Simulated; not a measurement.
Run report: La2Au, molecular dynamics (part 1 of 7)

- system: La2Au (disordered cell, 27 atoms in the cell)
- method: DFT PBEsol, scalar-relativistic, plane waves, PAW, no spin polarisation

The structure derives from a Materials Project entry. It belongs to a series of runs on one base structure; here: melt, thermostat set to 2760 K. Figures and captions count atoms from 1; the log counts them from 0 in places.

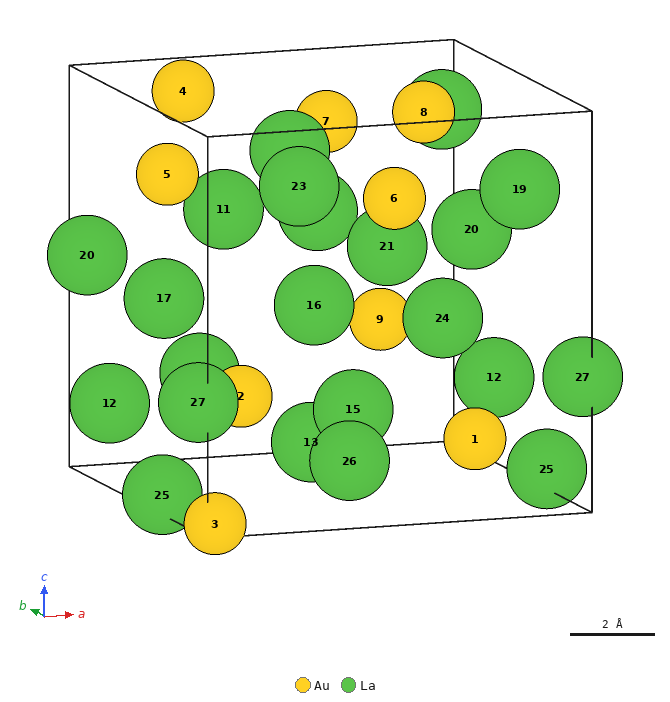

*The structure as given in the input (spheres-only view of the cell of the calculation, seen at an oblique angle; atoms are numbered from 1 in the order of the input).*

The input
```yaml
crystal:
  lattice:
    - [9.8361329425, 0.0, 0.0]
    - [0.0, 9.8361329425, 0.0]
    - [0.0, 0.0, 9.8361329425]
  atoms:
    - { symbol: Au, position: [0.7634687376, 0.1895400368, 0.1651403056] }
    - { symbol: Au, position: [0.2013852407, 0.3173201316, 0.2842766579] }
    - { symbol: Au, position: [0.0317201894, 0.0337641837, 1.028295882] }
    - { symbol: Au, position: [0.2195624045, 0.7874329318, 0.9596933119] }
    - { symbol: Au, position: [0.0904693954, 0.5420981021, 0.8044131821] }
    - { symbol: Au, position: [0.5666792054, 0.2243026821, 0.7704581713] }
    - { symbol: Au, position: [0.5563274746, 0.6886763365, 0.8799478464] }
    - { symbol: Au, position: [0.7144234468, 0.424042459, 0.9404414371] }
    - { symbol: Au, position: [0.7351686931, 0.7939143407, 0.3568985922] }
    - { symbol: La, position: [0.6098254299, 0.8998344219, 0.6163088721] }
    - { symbol: La, position: [0.3131728717, 0.7556339512, 0.6648138083] }
    - { symbol: La, position: [0.992286507, 0.6868403507, 0.2144974059] }
    - { symbol: La, position: [0.6118635276, 0.9516007007, 0.0307278279] }
    - { symbol: La, position: [0.3032369548, 0.9004984024, 0.2317999374] }
    - { symbol: La, position: [0.5781517018, 0.5544125961, 0.1848591322] }
    - { symbol: La, position: [0.3406420002, 0.1767786192, 0.5273330516] }
    - { symbol: La, position: [0.0487793326, 0.4510988237, 0.5137510879] }
    - { symbol: La, position: [0.8686943385, 0.7208735426, 0.8841845724] }
    - { symbol: La, position: [0.8860642745, 0.2058410568, 0.7761482124] }
    - { symbol: La, position: [0.9759800987, 0.8037694332, 0.5637114741] }
    - { symbol: La, position: [0.6629028947, 0.5447074609, 0.5891261367] }
    - { symbol: La, position: [0.3761456887, 0.4515573372, 0.8617011431] }
    - { symbol: La, position: [0.2651915153, 0.0750506326, 0.8461630245] }
    - { symbol: La, position: [0.6871681218, 0.2095732146, 0.4672480564] }
    - { symbol: La, position: [0.0104487201, 0.3561341658, 1.0444668713] }
    - { symbol: La, position: [0.451443878, 0.2283896541, 0.1237418208] }
    - { symbol: La, position: [0.0032775076, 0.0761027738, 0.3244297346] }
basis:
  ecutwfc: 420
kpoints:
  mp_grid: { grid: [1, 1, 1] }
hamiltonian:
  xc: pbesol
scf:
  occupations: { method: gaussian, width: 0.1 }
  convergence: { dr2_threshold: 1.0e-06 }
output:
  forces: true
  stress: true
  eigenvalues: true
md:
  timestep: 3.0
  n_steps: 215
  ensemble: nvt_langevin
  friction: 0.04
  temperature: 2760
  initial_velocities: maxwell_boltzmann
  seed: 630913
```

Launched with:
```bash
dft run input.yaml --threads 8 --pin off --max-ram 14336MiB --backend cpu --events-out ev --progress --plain --runs-dir out
```

The program's output
```
Warning: md: disabling space-group detection — thermal motion breaks the input geometry's symmetry, so no spatial operation reduces the k-mesh or symmetrises the density; time reversal is kept, so that k and −k are solved as one point where they differ and the mesh holds both, and exact exchange and, on two spinor components, a DFT+U term hold to it where the run has them: on two components no moment then forms, and a state that bears one, which a typed moment (crystal.atoms[].spin; refused beside efield: under a hybrid functional) reaches, can lie lower, under hf by electronvolts; crystal.symmetry.detect: false (a key that needs symmetry detection or time reversal refuses this as the deck is read) with time_reversal: false beside it drops time reversal too
Warning: scf.convergence.dr2_threshold = 1e-6 eV is looser than this run's default, which is 1e-7 eV or tighter. The error in the forces grows as the threshold's square root, so leave the key out unless less accurate forces are enough
Warning: output.stress: scf.convergence.dr2_threshold = 1e-6 eV is looser than the 2.7e-9 eV advised for a printed stress (1e-10 eV for each atom of the cell: 27). What an SCF threshold leaves in a stress goes as its square root, and in the free energy as the threshold itself, and one threshold admits the most on a small cell: of the crystals measured, under no hybrid functional and no lock of the moments, on runs that ended without the residual-converged pass, on stresses that held no estimate of that error, the worst erred by over 100 MPa in a component at 1e-7 eV an atom and by under 5 at 1e-10. Set scf.convergence.dr2_threshold to 2.7e-9 eV or tighter. The threshold is an SCF's pass mark: one that does not reach it within its budget of iterations ends unconverged, or closes short of it on a stop that the run arms, and scf.convergence.dr2_threshold's page says what that costs each kind of run
Engine: dft, aarch64-unknown-linux-gnu
Pseudopotentials: kind: paw
Pseudopotential: Au, paw, valence charge 19, recommended cutoff 420 eV (normal), Au.paw
Pseudopotential: La, paw, valence charge 11, recommended cutoff 420 eV (normal), La.paw
Functional definition: PBEsol
  exchange = pbesol_x
  correlation = pbesol_c
Crystal: 27 atoms, lattice volume = 951.641 Å³
Basis set: ecut = 420 eV, 18805 PW (Γ), exchange–correlation on 144×144×144 points (8 copies of the dense FFT grid, shifted against one another)
Bands: 222, of which v1, the nominal top of the filled ones, is band 185 counted from 1 (184 counted from 0)
Symmetry: 1 space group operations
k-points: 1
Non-local potential: Au, projectors of the file, l = 0: 3, l = 1: 2, l = 2: 2, l = 3: 1
Non-local potential: La, projectors of the file, l = 0: 3, l = 1: 2, l = 2: 2, l = 3: 3
PAW form: soft (Blöchl's): semilocal exchange-correlation on the pseudo side does not see the compensation charge
PAW frozen core: Au, regenerated for the run's functional, and the local potential with it (the file was generated under x = pbe(κ = 0.804, μ = 0.2195149727645171), c = pbe(β = 0.06672455060314922))
PAW frozen core: La, regenerated for the run's functional, and the local potential with it (the file was generated under x = pbe(κ = 0.804, μ = 0.2195149727645171), c = pbe(β = 0.06672455060314922))
PAW one-centre angular grid: Au, 590 points (default); XC on 64 Gauss nodes
PAW one-centre angular grid: La, 590 points (default); XC on 64 Gauss nodes
Initial density: superposition of atomic densities (neutral atoms: chi_scale 0, normalization atom), corrected by the library's trained network
Initial wavefunctions: pseudopotential atomic-orbital guess
Functional: x = pbesol(κ = 0.804, μ = 0.12345679012345678), c = pbesol(β = 0.046)
SCF iter   1: F=—  HF=-227971.941361 eV  |F-HF|=—  |Δ(HF+E_count)|=         —  Δρ=6.37e-3  dr2=1.22e0  ethr=1.77e-3  ⟨swp⟩=7.0  Hψ=1108  notcnv=0
preconditioner: auto → Resta (q_TF=auto, 2.330 Å⁻¹)  ε∞=5.1  [insulator: Δε(μ)=0.126 eV  Ē_g=9.620 eV  σ=0.100 eV  W_gap=0.52  n_scr=202 (ndim 8)  ℏωp=19.4 eV  f_vac=0.004  D(μ)=21.90/eV (n_scr^D=146)  ε∞_Penn≈5.1]
SCF iter   2: F=—  HF=-227971.864948 eV  |F-HF|=—  |Δ(HF+E_count)|=   7.64e-2  Δρ=3.90e-3  dr2=8.17e-1  ethr=3.30e-4  ⟨swp⟩=3.0  Hψ=314  notcnv=0  defer=17
preconditioner: auto → Kerker (q_TF=auto, 2.330 Å⁻¹)  [metal: Δε(μ)=0.112 eV  Ē_g=9.614 eV  σ=0.100 eV  W_gap=0.47  n_scr=202 (ndim 8)  ℏωp=19.4 eV  f_vac=0.004  D(μ)=26.15/eV (n_scr^D=178)]
SCF iter   3: F=—  HF=-227971.822752 eV  |F-HF|=—  |Δ(HF+E_count)|=   4.22e-2  Δρ=2.47e-3  dr2=1.11e-1  ethr=2.22e-4  ⟨swp⟩=4.0  Hψ=239  notcnv=0  defer=17
SCF iter   4: F=—  HF=-227971.809226 eV  |F-HF|=—  |Δ(HF+E_count)|=   1.35e-2  Δρ=6.05e-4  dr2=9.32e-3  ethr=3.02e-5  ⟨swp⟩=2.0  Hψ=300  notcnv=0  defer=17
SCF iter   5: F=—  HF=-227971.808542 eV  |F-HF|=—  |Δ(HF+E_count)|=   6.84e-4  Δρ=2.61e-4  dr2=1.22e-3  ethr=2.52e-6  ⟨swp⟩=2.0  Hψ=390  notcnv=0  defer=17
SCF iter   6: F=—  HF=-227971.808468 eV  |F-HF|=—  |Δ(HF+E_count)|=   7.37e-5  Δρ=9.64e-5  dr2=2.02e-4  ethr=3.32e-7  ⟨swp⟩=2.0  Hψ=278  notcnv=0  defer=17
SCF iter   7: F=—  HF=-227971.809550 eV  |F-HF|=—  |Δ(HF+E_count)|=   1.08e-3  Δρ=4.12e-5  dr2=4.09e-5  ethr=5.48e-8  ⟨swp⟩=2.0  Hψ=374  notcnv=0  defer=17
SCF iter   8: F=—  HF=-227971.809548 eV  |F-HF|=—  |Δ(HF+E_count)|=   2.03e-6  Δρ=1.53e-5  dr2=5.99e-6  ethr=1.11e-8  ⟨swp⟩=2.0  Hψ=402  notcnv=0  defer=17
SCF iter   9: F=—  HF=-227971.809548 eV  |F-HF|=—  |Δ(HF+E_count)|=   2.20e-8  Δρ=6.58e-6  dr2=1.53e-6  ethr=1.62e-9  ⟨swp⟩=2.0  Hψ=395  notcnv=0  defer=17
SCF iter  10: F=-227971.809548 eV  HF=-227971.809548 eV  |F-HF|=1.28e-7  |Δ(HF+E_count)|=   3.28e-8  Δρ=2.84e-6  dr2=2.30e-7  ethr=2.71e-10  ⟨swp⟩=21.0  Hψ=1443  notcnv=0
SCF 1 converged in 10 iterations: F = -227971.809548 eV  dr2 = 2.30e-7
  greatest PAW one-centre occupation: 1.001 electrons in one spin orbital (limit 2), on the Au atom at site 5 (counted from 0), in its partial waves of l = 0
md step     0: t =     0.00 fs  T =  2657.8 K  F+E_penalty+E_count = -227971.80954779 eV  E_kin = 9.275698 eV  P_inst = -3.3268 GPa  (10 SCF iters)
Initial density: handed on by an earlier stage of this run
Initial wavefunctions: those handed on with the density
iter 1 solved again at ethr=5.99e-5 eV; its pass at ethr=3.10e-3 eV (dr2=2.21e-1 eV) is discarded
SCF iter   1: F=—  HF=-227971.826206 eV  |F-HF|=—  |Δ(HF+E_count)|=         —  Δρ=2.74e-3  dr2=2.15e-1  ethr=5.99e-5  ⟨swp⟩=1.0  Hψ=1135  notcnv=0
preconditioner: auto → Kerker (q_TF=auto, 2.330 Å⁻¹)  [metal: Δε(μ)=0.107 eV  Ē_g=9.615 eV  σ=0.100 eV  W_gap=0.47  n_scr=202 (ndim 8)  ℏωp=19.4 eV  f_vac=0.005  D(μ)=27.01/eV (n_scr^D=178)]
SCF iter   2: F=—  HF=-227971.796903 eV  |F-HF|=—  |Δ(HF+E_count)|=   2.93e-2  Δρ=1.36e-3  dr2=4.55e-2  ethr=5.81e-5  ⟨swp⟩=2.0  Hψ=234  notcnv=0
SCF iter   3: F=—  HF=-227971.789548 eV  |F-HF|=—  |Δ(HF+E_count)|=   7.35e-3  Δρ=2.48e-4  dr2=1.75e-3  ethr=1.23e-5  ⟨swp⟩=2.0  Hψ=299  notcnv=0
SCF iter   4: F=—  HF=-227971.789302 eV  |F-HF|=—  |Δ(HF+E_count)|=   2.47e-4  Δρ=1.00e-4  dr2=3.65e-4  ethr=4.76e-7  ⟨swp⟩=2.0  Hψ=411  notcnv=0
SCF iter   5: F=—  HF=-227971.790390 eV  |F-HF|=—  |Δ(HF+E_count)|=   1.09e-3  Δρ=3.71e-5  dr2=5.14e-5  ethr=9.88e-8  ⟨swp⟩=2.0  Hψ=407  notcnv=0
SCF iter   6: F=—  HF=-227971.790384 eV  |F-HF|=—  |Δ(HF+E_count)|=   6.05e-6  Δρ=1.40e-5  dr2=6.79e-6  ethr=1.39e-8  ⟨swp⟩=2.0  Hψ=245  notcnv=0
SCF iter   7: F=-227971.790383 eV  HF=-227971.790383 eV  |F-HF|=5.29e-7  |Δ(HF+E_count)|=   5.53e-7  Δρ=5.23e-6  dr2=7.88e-7  ethr=2.71e-10  ⟨swp⟩=14.0  Hψ=1331  notcnv=0
SCF 2 converged in 7 iterations: F = -227971.790383 eV  dr2 = 7.88e-7
[... from here on the iterations of each SCF are left out, up to the last one ...]
md step     1: t =     3.00 fs  T =  2645.5 K  F+E_penalty+E_count = -227971.79038265 eV  E_kin = 9.232902 eV  P_inst = -3.3573 GPa  (7 SCF iters)
[... from here on the SCF iterations and repeated set-up lines of each step are left out, up to the last step ...]
SCF 3 converged in 7 iterations: F = -227971.730338 eV  dr2 = 6.83e-7
md step     2: t =     6.00 fs  T =  2669.3 K  F+E_penalty+E_count = -227971.73033846 eV  E_kin = 9.315875 eV  P_inst = -3.3602 GPa  (7 SCF iters)
SCF 4 converged in 7 iterations: F = -227971.637692 eV  dr2 = 8.63e-7
md step     3: t =     9.00 fs  T =  2827.5 K  F+E_penalty+E_count = -227971.63769182 eV  E_kin = 9.868056 eV  P_inst = -3.3011 GPa  (7 SCF iters)
SCF 5 converged in 8 iterations: F = -227971.521641 eV  dr2 = 3.94e-7
md step     4: t =    12.00 fs  T =  3262.5 K  F+E_penalty+E_count = -227971.52164130 eV  E_kin = 11.386131 eV  P_inst = -3.1134 GPa  (8 SCF iters)
SCF 6 converged in 6 iterations: F = -227971.400987 eV  dr2 = 9.33e-7
md step     5: t =    15.00 fs  T =  2470.9 K  F+E_penalty+E_count = -227971.40098698 eV  E_kin = 8.623391 eV  P_inst = -3.3870 GPa  (6 SCF iters)
SCF 7 converged in 6 iterations: F = -227971.283217 eV  dr2 = 9.32e-7
md step     6: t =    18.00 fs  T =  2710.9 K  F+E_penalty+E_count = -227971.28321656 eV  E_kin = 9.461108 eV  P_inst = -3.2485 GPa  (6 SCF iters)
SCF 8 converged in 6 iterations: F = -227971.151491 eV  dr2 = 6.57e-7
md step     7: t =    21.00 fs  T =  2593.2 K  F+E_penalty+E_count = -227971.15149140 eV  E_kin = 9.050311 eV  P_inst = -3.2519 GPa  (6 SCF iters)
SCF 9 converged in 6 iterations: F = -227971.014704 eV  dr2 = 6.08e-7
md step     8: t =    24.00 fs  T =  2589.7 K  F+E_penalty+E_count = -227971.01470397 eV  E_kin = 9.038279 eV  P_inst = -3.2222 GPa  (6 SCF iters)
SCF 10 converged in 6 iterations: F = -227970.875393 eV  dr2 = 8.87e-7
md step     9: t =    27.00 fs  T =  2597.9 K  F+E_penalty+E_count = -227970.87539346 eV  E_kin = 9.066555 eV  P_inst = -3.1838 GPa  (6 SCF iters)
SCF 11 converged in 8 iterations: F = -227970.730220 eV  dr2 = 5.42e-7
md step    10: t =    30.00 fs  T =  2681.4 K  F+E_penalty+E_count = -227970.73021994 eV  E_kin = 9.358268 eV  P_inst = -3.0993 GPa  (8 SCF iters)
SCF 12 converged in 6 iterations: F = -227970.583560 eV  dr2 = 5.50e-7
md step    11: t =    33.00 fs  T =  2701.7 K  F+E_penalty+E_count = -227970.58355967 eV  E_kin = 9.428814 eV  P_inst = -3.0291 GPa  (6 SCF iters)
SCF 13 converged in 6 iterations: F = -227970.451750 eV  dr2 = 9.04e-7
md step    12: t =    36.00 fs  T =  2450.7 K  F+E_penalty+E_count = -227970.45174968 eV  E_kin = 8.552965 eV  P_inst = -3.0684 GPa  (6 SCF iters)
SCF 14 converged in 6 iterations: F = -227970.336490 eV  dr2 = 8.67e-7
md step    13: t =    39.00 fs  T =  2594.8 K  F+E_penalty+E_count = -227970.33648996 eV  E_kin = 9.055777 eV  P_inst = -2.9668 GPa  (6 SCF iters)
SCF 15 converged in 7 iterations: F = -227970.216794 eV  dr2 = 2.27e-7
md step    14: t =    42.00 fs  T =  2708.9 K  F+E_penalty+E_count = -227970.21679433 eV  E_kin = 9.454228 eV  P_inst = -2.8845 GPa  (7 SCF iters)
SCF 16 converged in 6 iterations: F = -227970.082315 eV  dr2 = 8.45e-7
md step    15: t =    45.00 fs  T =  2672.2 K  F+E_penalty+E_count = -227970.08231502 eV  E_kin = 9.325917 eV  P_inst = -2.8553 GPa  (6 SCF iters)
SCF 17 converged in 7 iterations: F = -227969.928072 eV  dr2 = 5.07e-7
md step    16: t =    48.00 fs  T =  2668.2 K  F+E_penalty+E_count = -227969.92807159 eV  E_kin = 9.312062 eV  P_inst = -2.8021 GPa  (7 SCF iters)
SCF 18 converged in 6 iterations: F = -227969.784858 eV  dr2 = 9.07e-7
md step    17: t =    51.00 fs  T =  2243.9 K  F+E_penalty+E_count = -227969.78485788 eV  E_kin = 7.831429 eV  P_inst = -2.9066 GPa  (6 SCF iters)
SCF 19 converged in 6 iterations: F = -227969.662715 eV  dr2 = 9.22e-7
md step    18: t =    54.00 fs  T =  2579.4 K  F+E_penalty+E_count = -227969.66271470 eV  E_kin = 9.002167 eV  P_inst = -2.7029 GPa  (6 SCF iters)
SCF 20 converged in 7 iterations: F = -227969.563754 eV  dr2 = 5.38e-7
md step    19: t =    57.00 fs  T =  2798.5 K  F+E_penalty+E_count = -227969.56375375 eV  E_kin = 9.766829 eV  P_inst = -2.5459 GPa  (7 SCF iters)
SCF 21 converged in 8 iterations: F = -227969.505287 eV  dr2 = 5.88e-7
md step    20: t =    60.00 fs  T =  2552.6 K  F+E_penalty+E_count = -227969.50528651 eV  E_kin = 8.908626 eV  P_inst = -2.6049 GPa  (8 SCF iters)
SCF 22 converged in 7 iterations: F = -227969.473646 eV  dr2 = 2.72e-7
md step    21: t =    63.00 fs  T =  3061.9 K  F+E_penalty+E_count = -227969.47364617 eV  E_kin = 10.686171 eV  P_inst = -2.4045 GPa  (7 SCF iters)
SCF 23 converged in 7 iterations: F = -227969.470030 eV  dr2 = 4.09e-7
md step    22: t =    66.00 fs  T =  3402.3 K  F+E_penalty+E_count = -227969.47002987 eV  E_kin = 11.873998 eV  P_inst = -2.2730 GPa  (7 SCF iters)
SCF 24 converged in 7 iterations: F = -227969.474058 eV  dr2 = 2.83e-7
md step    23: t =    69.00 fs  T =  3045.5 K  F+E_penalty+E_count = -227969.47405809 eV  E_kin = 10.628866 eV  P_inst = -2.4020 GPa  (7 SCF iters)
SCF 25 converged in 7 iterations: F = -227969.491238 eV  dr2 = 2.78e-7
md step    24: t =    72.00 fs  T =  3011.9 K  F+E_penalty+E_count = -227969.49123846 eV  E_kin = 10.511485 eV  P_inst = -2.4078 GPa  (7 SCF iters)
SCF 26 converged in 7 iterations: F = -227969.527748 eV  dr2 = 3.32e-7
md step    25: t =    75.00 fs  T =  3433.3 K  F+E_penalty+E_count = -227969.52774758 eV  E_kin = 11.982271 eV  P_inst = -2.2474 GPa  (7 SCF iters)
SCF 27 converged in 6 iterations: F = -227969.523249 eV  dr2 = 5.49e-7
md step    26: t =    78.00 fs  T =  3215.1 K  F+E_penalty+E_count = -227969.52324896 eV  E_kin = 11.220787 eV  P_inst = -2.3176 GPa  (6 SCF iters)
SCF 28 converged in 7 iterations: F = -227969.476198 eV  dr2 = 2.19e-7
md step    27: t =    81.00 fs  T =  3786.6 K  F+E_penalty+E_count = -227969.47619766 eV  E_kin = 13.215200 eV  P_inst = -2.0510 GPa  (7 SCF iters)
SCF 29 converged in 7 iterations: F = -227969.419999 eV  dr2 = 2.91e-7
md step    28: t =    84.00 fs  T =  3253.0 K  F+E_penalty+E_count = -227969.41999853 eV  E_kin = 11.353008 eV  P_inst = -2.2093 GPa  (7 SCF iters)
SCF 30 converged in 6 iterations: F = -227969.383129 eV  dr2 = 7.52e-7
md step    29: t =    87.00 fs  T =  3402.6 K  F+E_penalty+E_count = -227969.38312876 eV  E_kin = 11.875188 eV  P_inst = -2.1028 GPa  (6 SCF iters)
SCF 31 converged in 8 iterations: F = -227969.354433 eV  dr2 = 5.54e-7
md step    30: t =    90.00 fs  T =  2670.2 K  F+E_penalty+E_count = -227969.35443350 eV  E_kin = 9.318883 eV  P_inst = -2.3488 GPa  (8 SCF iters)
SCF 32 converged in 7 iterations: F = -227969.305847 eV  dr2 = 2.07e-7
md step    31: t =    93.00 fs  T =  3275.8 K  F+E_penalty+E_count = -227969.30584738 eV  E_kin = 11.432760 eV  P_inst = -2.0639 GPa  (7 SCF iters)
SCF 33 converged in 7 iterations: F = -227969.233713 eV  dr2 = 5.09e-7
md step    32: t =    96.00 fs  T =  2839.6 K  F+E_penalty+E_count = -227969.23371323 eV  E_kin = 9.910129 eV  P_inst = -2.1625 GPa  (7 SCF iters)
SCF 34 converged in 7 iterations: F = -227969.152037 eV  dr2 = 4.42e-7
md step    33: t =    99.00 fs  T =  2695.6 K  F+E_penalty+E_count = -227969.15203701 eV  E_kin = 9.407841 eV  P_inst = -2.1291 GPa  (7 SCF iters)
SCF 35 converged in 7 iterations: F = -227969.068762 eV  dr2 = 2.15e-7
md step    34: t =   102.00 fs  T =  2807.3 K  F+E_penalty+E_count = -227969.06876164 eV  E_kin = 9.797603 eV  P_inst = -2.0071 GPa  (7 SCF iters)
SCF 36 converged in 6 iterations: F = -227968.990415 eV  dr2 = 5.34e-7
md step    35: t =   105.00 fs  T =  3015.7 K  F+E_penalty+E_count = -227968.99041536 eV  E_kin = 10.524915 eV  P_inst = -1.8685 GPa  (6 SCF iters)
SCF 37 converged in 7 iterations: F = -227968.923262 eV  dr2 = 2.24e-7
md step    36: t =   108.00 fs  T =  2830.2 K  F+E_penalty+E_count = -227968.92326194 eV  E_kin = 9.877459 eV  P_inst = -1.8760 GPa  (7 SCF iters)
SCF 38 converged in 7 iterations: F = -227968.861816 eV  dr2 = 2.99e-7
md step    37: t =   111.00 fs  T =  2281.6 K  F+E_penalty+E_count = -227968.86181562 eV  E_kin = 7.962827 eV  P_inst = -2.0336 GPa  (7 SCF iters)
SCF 39 converged in 6 iterations: F = -227968.818329 eV  dr2 = 7.52e-7
md step    38: t =   114.00 fs  T =  2147.8 K  F+E_penalty+E_count = -227968.81832902 eV  E_kin = 7.495719 eV  P_inst = -2.0588 GPa  (6 SCF iters)
SCF 40 converged in 7 iterations: F = -227968.803011 eV  dr2 = 5.26e-7
md step    39: t =   117.00 fs  T =  2395.1 K  F+E_penalty+E_count = -227968.80301122 eV  E_kin = 8.358776 eV  P_inst = -1.9342 GPa  (7 SCF iters)
SCF 41 converged in 8 iterations: F = -227968.764545 eV  dr2 = 8.87e-7
md step    40: t =   120.00 fs  T =  2929.2 K  F+E_penalty+E_count = -227968.76454538 eV  E_kin = 10.222909 eV  P_inst = -1.6716 GPa  (8 SCF iters)
SCF 42 converged in 7 iterations: F = -227968.663305 eV  dr2 = 2.90e-7
md step    41: t =   123.00 fs  T =  3072.7 K  F+E_penalty+E_count = -227968.66330549 eV  E_kin = 10.723659 eV  P_inst = -1.5228 GPa  (7 SCF iters)
SCF 43 converged in 7 iterations: F = -227968.528637 eV  dr2 = 3.28e-7
md step    42: t =   126.00 fs  T =  3547.5 K  F+E_penalty+E_count = -227968.52863719 eV  E_kin = 12.380759 eV  P_inst = -1.2302 GPa  (7 SCF iters)
SCF 44 converged in 7 iterations: F = -227968.368282 eV  dr2 = 4.21e-7
md step    43: t =   129.00 fs  T =  3561.3 K  F+E_penalty+E_count = -227968.36828156 eV  E_kin = 12.428836 eV  P_inst = -1.1227 GPa  (7 SCF iters)
SCF 45 converged in 7 iterations: F = -227968.235003 eV  dr2 = 3.25e-7
md step    44: t =   132.00 fs  T =  2914.8 K  F+E_penalty+E_count = -227968.23500281 eV  E_kin = 10.172751 eV  P_inst = -1.2955 GPa  (7 SCF iters)
SCF 46 converged in 7 iterations: F = -227968.181193 eV  dr2 = 2.40e-7
```

A run of the PBEsol dynamics calculation behind this (27 atoms in its input) took 15 min (wall time) on 8 threads of Arm Neoverse V1, with a peak memory of 1.2 GiB. The host was shared, so the time is rough. The program was a development build.
